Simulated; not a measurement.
Run report: CdTe, single-point calculation

- system: CdTe (Cm, 8 atoms in the cell)
- method: DFT LDA, scalar-relativistic, plane waves, PAW, PAW set soft_1, no spin polarisation

The structure derives from an entry of the Crystallography Open Database. Figures and captions count atoms from 1; the log counts them from 0 in places.

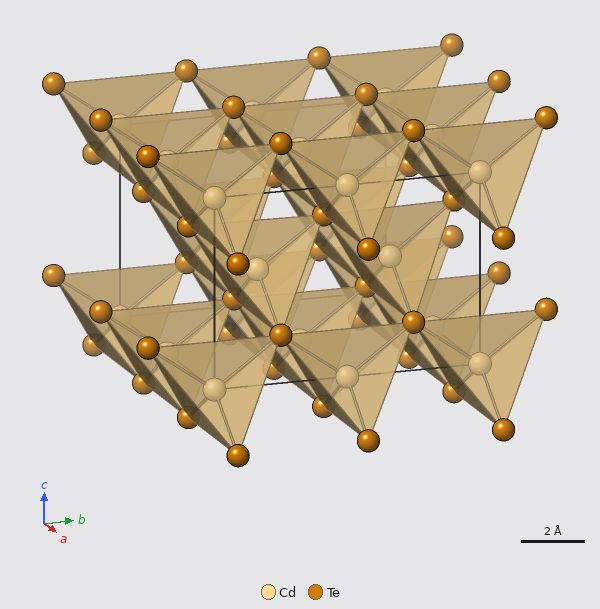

Figure 1. The structure (polyhedral view of the cell 2 times as large as that of the calculation, set on its symmetry axes, seen slightly off an axis; polyhedra are completed across the faces of the cell).

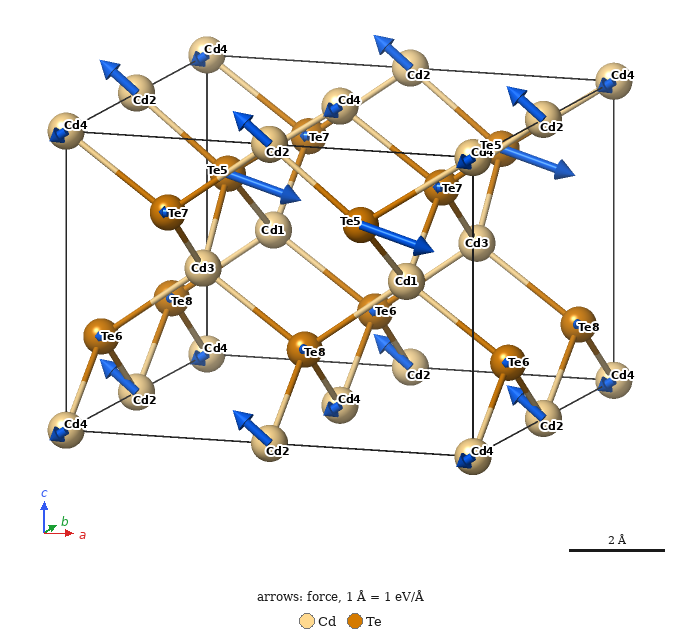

Figure 2. Forces on the atoms as blue arrows (ball-and-stick view of the cell 2 times as large as that of the calculation, set on its symmetry axes, seen slightly off an axis; atoms are numbered from 1 in the order of the input); the smallest are left out. The largest act on Te5 (1.71 eV/Å); Cd2 (1.06 eV/Å). The geometry is not a stationary point of this energy.

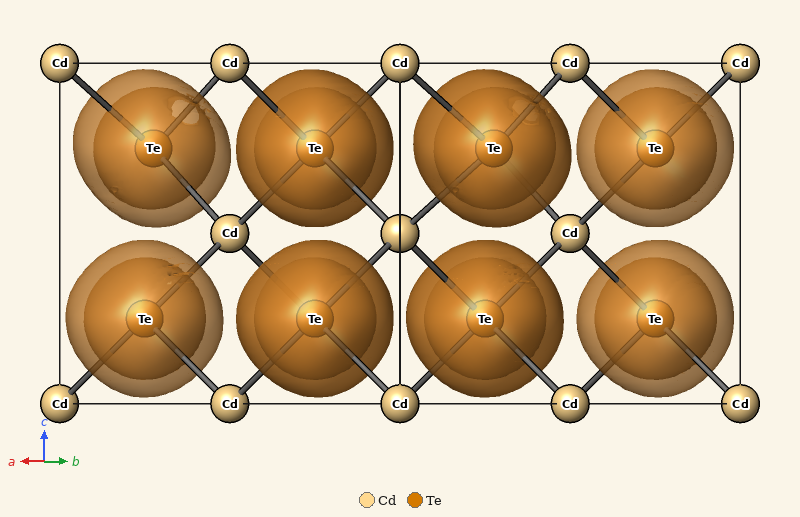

Figure 3. Isosurface of the ELF at 0.6 (orange), seen along [110]. Core shells and regions of very low density are left out. Sticks mark near contacts. The outline is the cell set on symmetry axes. Values along the shortest contacts: Cd–Te (2.59 Å): the ELF is about 0.45 at the midpoint. Cd–Te (2.78 Å): the ELF is about 0.50 at the midpoint. The fields are those of the smooth PAW valence density.

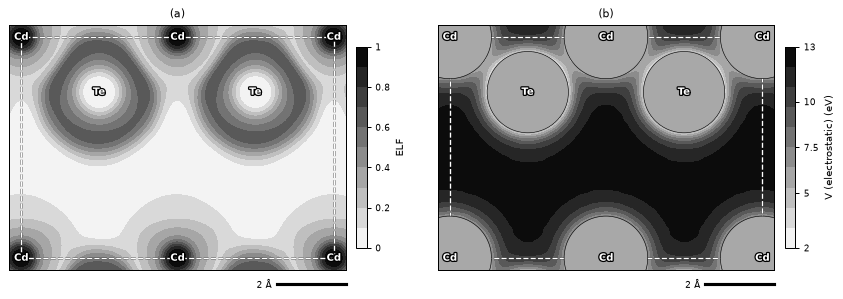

Figure 4. (a) electron localisation function; (b) electrostatic potential (local pseudopotential plus Hartree) felt by an electron on the (010) plane of the conventional cell. Grey discs, where drawn, cover atomic cores. The section cuts through Cd and Te sites. Cd–Te (2.78 Å): the ELF is about 0.50 at the midpoint. The strong features right at Cd lie inside the PAW spheres (semicore, d or f shells) and say nothing about bonding. Outside the cores the potential energy rises away from the atoms and is highest about 2.8 Å from the nearest atoms; outside the discs it spans about 10 eV, and its zero is arbitrary.

The input that produced these results follows, with the program's output.

The input
```yaml
crystal:
  lattice:
    - [6.41, 0.0, 0.0]
    - [0.0, -6.41, 0.0]
    - [0.0, 0.0, -6.41]
  atoms:
    - { symbol: Cd, position: [0.0, 0.5, 0.5] }
    - { symbol: Cd, position: [0.5, 0.0, 0.5] }
    - { symbol: Cd, position: [0.5, 0.5, 0.0] }
    - { symbol: Cd, position: [0.0, 0.0, 0.0] }
    - { symbol: Te, position: [0.7241867415, 0.75, 0.7241867415] }
    - { symbol: Te, position: [0.25, 0.25, 0.75] }
    - { symbol: Te, position: [0.25, 0.75, 0.25] }
    - { symbol: Te, position: [0.75, 0.25, 0.25] }
basis:
  ecutwfc: 420
kpoints:
  mp_grid: { grid: [4, 4, 4] }
hamiltonian:
  xc: lda
  pseudopotentials: { kind: paw, paw: { folder: soft_1 } }
scf:
  occupations: { method: gaussian, width: 0.05 }
output:
  forces: true
  stress: true
  eigenvalues: true
  write_density: true
  write_potential: true
  elf: true
  volumetric_format: npy
```

Launch command:
```bash
dft run input.yaml --threads 4 --pin off --max-ram 8192MiB --backend cpu --events-out ev --progress --plain --runs-dir out
```

The program's output
```
Warning: [file] the record states the generating functional pbe (its physics header spells it `PBE`), which answers neither for hamiltonian.xc's functional nor for the lda family's — results may be inconsistent (PPs are generated against a specific XC)
Warning: [file] the record states the generating functional pbe (its physics header spells it `PBE`), which answers neither for hamiltonian.xc's functional nor for the lda family's — results may be inconsistent (PPs are generated against a specific XC)
Engine: dft, x86_64-unknown-linux-gnu
Pseudopotentials: kind: paw
Pseudopotential: Cd, paw, valence charge 20, recommended cutoff 420 eV (normal), [file]
Pseudopotential: Te, paw, valence charge 16, recommended cutoff 420 eV (normal), [file]
Functional definition: SPW92
  exchange = slater_x
  correlation = pw_c
Crystal: 8 atoms, lattice volume = 263.375 Å³
Basis set: ecut = 420 eV, 5137 PW (Γ)
Bands: 87, of which v1, the nominal top of the filled ones, is band 72 counted from 1 (71 counted from 0)
Symmetry: 2 space group operations
Space group: Cm (ITA 8), of the structure as read, at distance tolerance 6.4e-5 Å
k-points: 24 of 64 (time reversal used)
Non-local potential: Cd, projectors of the file, l = 0: 3, l = 1: 2, l = 2: 2, l = 3: 1
Non-local potential: Te, projectors of the file, l = 0: 2, l = 1: 2, l = 2: 2, l = 3: 1
PAW form: soft (Blöchl's): semilocal exchange-correlation on the pseudo side does not see the compensation charge
PAW frozen core: Cd, regenerated for the run's functional, and the local potential with it (the file was generated under x = pbe(κ = 0.804, μ = 0.2195149727645171), c = pbe(β = 0.06672455060314922))
PAW frozen core: Te, regenerated for the run's functional, and the local potential with it (the file was generated under x = pbe(κ = 0.804, μ = 0.2195149727645171), c = pbe(β = 0.06672455060314922))
PAW one-centre angular grid: Cd, 590 points (default); XC on 64 Gauss nodes
PAW one-centre angular grid: Te, 590 points (default); XC on 64 Gauss nodes
Initial density: superposition of atomic densities (chi_scale 0.1, normalization cell, long waves kept (reshape's long-wave potential 0.00 eV rms))
Initial wavefunctions: pseudopotential atomic-orbital guess
Functional: x = slater, c = lda
SCF iter   1: F=—  HF=-59783.779195 eV  |F-HF|=—  |Δ(HF+E_count)|=         —  Δρ=1.88e-2  dr2=6.93e-1  ethr=3.10e-3  ⟨swp⟩=7.4  Hψ=8364  notcnv=0  defer=37
preconditioner: auto → Resta (q_TF=auto, 2.467 Å⁻¹)  ε∞=3.9  [insulator: Δε(μ)=0.533 eV  Ē_g=11.435 eV  σ=0.050 eV  W_gap=1.00  n_scr=80 (ndim 8)  ℏωp=19.4 eV  f_vac=0.144  D(μ)=0.00/eV (n_scr^D=0)  ε∞_Penn≈3.9]
SCF iter   2: F=—  HF=-59783.608348 eV  |F-HF|=—  |Δ(HF+E_count)|=   1.71e-1  Δρ=9.54e-3  dr2=1.95e-1  ethr=4.81e-4  ⟨swp⟩=3.1  Hψ=3893  notcnv=0  defer=235
SCF iter   3: F=—  HF=-59783.587759 eV  |F-HF|=—  |Δ(HF+E_count)|=   2.06e-2  Δρ=3.25e-3  dr2=2.37e-2  ethr=1.36e-4  ⟨swp⟩=3.0  Hψ=3586  notcnv=0  defer=235
SCF iter   4: F=—  HF=-59783.582563 eV  |F-HF|=—  |Δ(HF+E_count)|=   5.20e-3  Δρ=6.52e-4  dr2=1.50e-3  ethr=1.65e-5  ⟨swp⟩=2.0  Hψ=3071  notcnv=0  defer=235
SCF iter   5: F=—  HF=-59783.582621 eV  |F-HF|=—  |Δ(HF+E_count)|=   5.80e-5  Δρ=2.43e-4  dr2=2.46e-4  ethr=1.04e-6  ⟨swp⟩=2.1  Hψ=3204  notcnv=0  defer=235
SCF iter   6: F=—  HF=-59783.582718 eV  |F-HF|=—  |Δ(HF+E_count)|=   9.69e-5  Δρ=5.33e-5  dr2=7.65e-6  ethr=1.71e-7  ⟨swp⟩=2.0  Hψ=2551  notcnv=0  defer=235
SCF iter   7: F=—  HF=-59783.582631 eV  |F-HF|=—  |Δ(HF+E_count)|=   8.74e-5  Δρ=2.72e-5  dr2=1.59e-6  ethr=5.32e-9  ⟨swp⟩=2.0  Hψ=3581  notcnv=0  defer=235
SCF iter   8: F=—  HF=-59783.582630 eV  |F-HF|=—  |Δ(HF+E_count)|=   3.40e-7  Δρ=6.48e-6  dr2=1.01e-7  ethr=6.94e-11  ⟨swp⟩=16.2  Hψ=18781  notcnv=0
SCF iter   9: F=-59783.582630 eV  HF=-59783.582630 eV  |F-HF|=3.78e-9  |Δ(HF+E_count)|=   2.06e-8  Δρ=1.21e-6  dr2=5.52e-9  ethr=6.94e-11  ⟨swp⟩=8.3  Hψ=12137  notcnv=0
SCF 1 converged in 9 iterations: F = -59783.582630 eV  dr2 = 5.52e-9
  greatest PAW one-centre occupation: 1.001 electrons in one spin orbital (limit 2), on the Cd atom at site 1 (counted from 0), in its partial waves of l = 0
SCF converged after 9 iterations
Free energy (F): -59783.582630 eV
Harris-Foulkes:  -59783.582630 eV  (|F-HF|=3.78e-9)
Internal energy: -59783.582630 eV  (E = F + TS)
E sigma→0 (E₀):  -59783.582630 eV
Fermi energy:    7.932316 eV
--- Per-component energies (eV) ---
  E_band       = -3147.001797
  E_kinetic    = 2461.326076
  E_local      = -23022.083640  (includes V_loc(G=0)·N_el)
  E_nonlocal   = 796.600019
  E_hartree    = 10825.012992
  E_xc         = -1110.839022
  E_vxc        = -1195.294856  (∫ρ·V_xc dr)
  E_paw        = -33933.274785  (= ΣΔE_a)
  E_vpaw       = -3837.577738  (= ΣTr[D̂ρ^β])
  E_aug_tail   = 0.001460  (compensation charges beyond the density's cutoff)
  E_ewald      = -15806.106578
  E_core_change = 5.780846  (= ΣΔE_core)
  E_smearing   = -0.000000  (= −TS)
  E_closure    = -0.000000  (closes the sum)
  Σ components = -59783.582630   (vs F -59783.582630, Δ=0.00e0)
--- Forces (eV/Å), atoms counted from 1 ---
  atom   1  Cd    -0.01358587    -0.02643540    -0.01716603
  atom   2  Cd    -0.58274245    -0.66276590     0.58274245
  atom   3  Cd     0.01716603    -0.02643540     0.01358587
  atom   4  Cd    -0.26616838     0.24445026     0.26616838
  atom   5  Te     1.16299447     0.47567198    -1.16299447
  atom   6  Te    -0.14250377    -0.00221419     0.02877120
  atom   7  Te    -0.14638974    -0.00005852     0.14638974
  atom   8  Te    -0.02877120    -0.00221419     0.14250377
  max |Σ_I F_I| component: 1.37e-6 eV/Å
--- Stress (GPa, compression-positive) ---
        0.192962       0.690911      -0.283744
        0.690911       0.372971      -0.690911
       -0.283744      -0.690911       0.192962
  P = ⅓ Tr σ = 0.2530 GPa (2.530 kbar)
--- Band table (eV; the first three rows and the last of 24) ---
  k-point 0: bands = ["-94.4668", "-94.3755", "-94.3755", "-94.3357", "-55.6234", "-55.5964", "-55.5953", "-55.5142", "-55.5142", "-55.5120", "-55.5120", "-55.5092", "-55.5092", "-55.4737", "-55.4733", "-55.4667", "-28.4548", "-28.4487", "-28.4483", "-28.4469", "-28.4467", "-28.4450", "-28.4446", "-28.4419", "-28.4411", "-28.4398", "-28.4371", "-28.4366", "-28.4363", "-28.4362", "-28.4360", "-28.4289", "-28.4288", "-28.4205", "-28.4017", "-28.4012", "-3.8819", "-3.3287", "-3.2947", "-3.2916", "-0.8534", "-0.8029", "-0.7862", "-0.6872", "-0.6708", "-0.6674", "-0.6309", "-0.6001", "-0.5921", "-0.5873", "-0.5694", "-0.5232", "-0.5111", "-0.4969", "-0.4691", "-0.4332", "-0.4288", "0.0060", "0.0069", "0.0147", "2.9219", "3.0806", "3.2008", "5.5736", "5.5912", "5.6047", "5.6052", "5.6160", "5.6802", "7.5594", "7.5993", "7.6501", "8.2145", "9.9236", "9.9468", "9.9890", "10.0219", "10.2309", "10.3797", "12.0856", "12.1126", "12.1749", "14.8359", "16.3003", "16.3505", "16.4659", "16.5144"]
  k-point 1: bands = ["-94.4668", "-94.3755", "-94.3755", "-94.3357", "-55.6234", "-55.5964", "-55.5953", "-55.5142", "-55.5142", "-55.5120", "-55.5120", "-55.5092", "-55.5092", "-55.4737", "-55.4733", "-55.4667", "-28.4548", "-28.4486", "-28.4484", "-28.4469", "-28.4468", "-28.4450", "-28.4447", "-28.4419", "-28.4411", "-28.4398", "-28.4371", "-28.4365", "-28.4363", "-28.4362", "-28.4361", "-28.4289", "-28.4288", "-28.4205", "-28.4017", "-28.4012", "-3.7980", "-3.3905", "-3.3125", "-3.2933", "-0.8375", "-0.7777", "-0.7601", "-0.6845", "-0.6745", "-0.6631", "-0.6466", "-0.6225", "-0.6155", "-0.5811", "-0.5596", "-0.5254", "-0.5178", "-0.4950", "-0.4790", "-0.4396", "-0.4343", "-0.2006", "0.0570", "0.0600", "3.0025", "3.2163", "3.6252", "5.3172", "5.3549", "5.4117", "5.4480", "5.8214", "5.8565", "6.2694", "7.1781", "7.2351", "9.5668", "10.0465", "10.4185", "10.6507", "10.7228", "10.8337", "11.0270", "11.4736", "12.6931", "12.7517", "14.8606", "14.9907", "15.1240", "15.1736", "15.2338"]
  k-point 2: bands = ["-94.4668", "-94.3755", "-94.3755", "-94.3357", "-55.6234", "-55.5964", "-55.5953", "-55.5142", "-55.5142", "-55.5120", "-55.5120", "-55.5092", "-55.5092", "-55.4737", "-55.4733", "-55.4667", "-28.4548", "-28.4485", "-28.4485", "-28.4468", "-28.4468", "-28.4448", "-28.4448", "-28.4419", "-28.4411", "-28.4398", "-28.4371", "-28.4364", "-28.4364", "-28.4362", "-28.4362", "-28.4289", "-28.4288", "-28.4205", "-28.4017", "-28.4012", "-3.6222", "-3.5598", "-3.3156", "-3.2942", "-0.8199", "-0.7533", "-0.7102", "-0.6787", "-0.6744", "-0.6648", "-0.6623", "-0.6318", "-0.6197", "-0.5897", "-0.5495", "-0.5220", "-0.5182", "-0.4928", "-0.4861", "-0.4500", "-0.4395", "-0.4334", "0.1044", "0.1054", "3.0614", "3.2961", "4.7972", "4.8114", "5.0885", "5.1347", "5.2423", "5.2596", "6.3491", "6.3730", "6.5009", "6.5630", "10.4073", "10.4563", "10.7560", "10.7797", "11.7119", "11.9654", "12.1774", "12.2437", "13.0554", "13.0760", "13.7476", "13.7938", "13.9853", "14.0137", "14.0971"]
  k-point 23: bands = ["-94.4668", "-94.3755", "-94.3755", "-94.3357", "-55.6234", "-55.5964", "-55.5953", "-55.5142", "-55.5142", "-55.5120", "-55.5120", "-55.5092", "-55.5092", "-55.4737", "-55.4733", "-55.4667", "-28.4548", "-28.4485", "-28.4484", "-28.4469", "-28.4467", "-28.4449", "-28.4448", "-28.4420", "-28.4411", "-28.4398", "-28.4371", "-28.4364", "-28.4363", "-28.4362", "-28.4361", "-28.4289", "-28.4288", "-28.4205", "-28.4017", "-28.4012", "-3.4833", "-3.4294", "-3.4263", "-3.4227", "-0.8296", "-0.7792", "-0.7590", "-0.7312", "-0.7101", "-0.6978", "-0.6718", "-0.6480", "-0.5632", "-0.5459", "-0.4865", "-0.4836", "-0.4770", "-0.4711", "-0.4374", "-0.4311", "-0.1475", "-0.1345", "-0.1320", "-0.1181", "2.8227", "2.9138", "2.9281", "3.0421", "6.6284", "6.6802", "6.7603", "6.7623", "6.7740", "6.7753", "6.8801", "6.9398", "9.1704", "9.2750", "9.2756", "9.4197", "12.4888", "12.5477", "12.7077", "12.7149", "12.7353", "12.7499", "12.9025", "12.9525", "14.4319", "14.4644", "14.4918"]
```

Results in brief

```json
{"quantity": "outcome", "value": "converged"}
{"quantity": "space group (tolerance 0.01 Å)", "value": "Cm (8)"}
{"quantity": "electrons treated", "value": "144"}
{"quantity": "free energy", "value": "−59783.5826 eV"}
{"quantity": "Fermi energy", "value": "7.932 eV"}
{"quantity": "gap on the k-point mesh", "value": "0.56 eV"}
{"quantity": "pressure", "value": "0.25 GPa"}
{"quantity": "largest force (length of the vector)", "value": "1.712 eV/Å"}
{"quantity": "hardware", "value": "4 threads of Intel Xeon (Sapphire Rapids), 32 GiB of memory available, shared host"}
{"quantity": "wall time", "value": "12 s (CPU time 45 s)"}
{"quantity": "peak memory", "value": "1 GiB"}
```

Notes

The program warns: the PAW datasets were made with another functional.
